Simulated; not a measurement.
## CdI2 (P-3m1): least direct gap against volume

The cell of CdI2 (P-3m1) is scaled evenly and the response computed anew at each volume, on one mesh. The atoms keep their fractional positions.

The structure is trigonal, space group P-3m1 (No. 164). Conventional cell: a = 4.244 Å, b = 4.244 Å, c = 6.859 Å, α = 90.00°, β = 90.00°, γ = 120.00°. I on site d has 3 Cd at 2.99 Å as nearest neighbours. Around Cd on site a lie 6 I at 2.99 Å.

Method: PBEsol, independent particles, k-mesh 6×6×4 with interpolation inside its cells, Gaussian parameter 0.1 eV.

Launch of the response step: `dft run input.yaml --threads 4 --pin off --max-ram 8192MiB --backend cpu --events-out ev --progress --plain --runs-dir out`. The series took 9.8 min in all, on 4 threads of Intel(R) Xeon(R) Processor @ 2.50GHz (Skylake/Cascade Lake), with other jobs on the host.

```tsv
V/V₀	V (Å³, primitive cell)	least direct gap (eV)
0.94	100.57	2.727
0.96	102.71	?
0.98	104.85	2.590
1.00	106.99	2.514
1.02	109.13	2.442
1.04	111.27	2.373
1.06	113.41	2.308
```

For small changes the quantity should be close to linear in ln V.

Working, on the rows shown:

| x = ln(V/V₀) | y = least direct gap |
| --- | --- |
| -0.0618754 | 2.727 |
| -0.0202027 | 2.59 |
| 0 | 2.514 |
| 0.0198026 | 2.442 |
| 0.0392207 | 2.373 |
| 0.0582689 | 2.308 |

Means: x̄ = 0.005869, ȳ = 2.4923. Σ(x − x̄)(y − ȳ) = -0.03291, Σ(x − x̄)² = 0.009356. Slope = -0.03291 / 0.009356 = -3.518; intercept = ȳ − slope · x̄ = 2.513. The line misses the rows shown by at most 0.006 eV.

Task: What does the fit predict for the withheld row, and how well does it do?

Result: At x = -0.040822 the line gives y = 2.6566 eV. The run gave 2.670 eV, so the interpolation is off by 0.013 eV, 3 % of the range in the table.

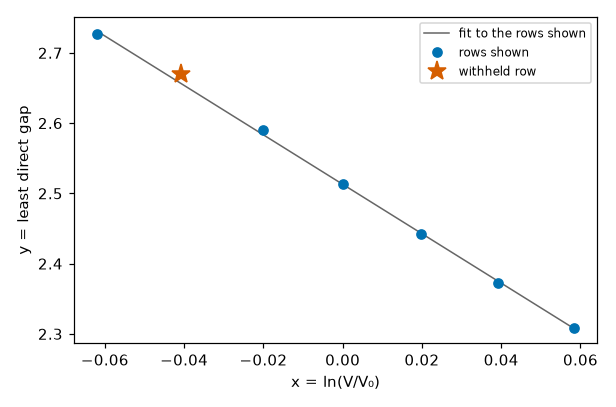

Between the rows on either side of x = 0 the slope is (2.442 − 2.59) / (0.019803 − (-0.020203)) = -3.7. That is a volume deformation potential of -3.7 eV: the least direct gap on this mesh widens by 37 meV for each per cent of compression. The slopes between neighbouring rows jump (-2.7, -3.9, -3.8, -3.6, -3.6, -3.4), which marks a change of the band edge or numerical noise, so this slope is rough. The cell comes from an older database entry, whose edges can be off by a per cent or so. PBEsol gaps are as a rule too small. Spin-orbit coupling is left out.

[Logs are printed without paths, hosts, clocks, repeated set-up lines and the standing remarks that a program may print on its own settings, such as how far it seeks lower states.]
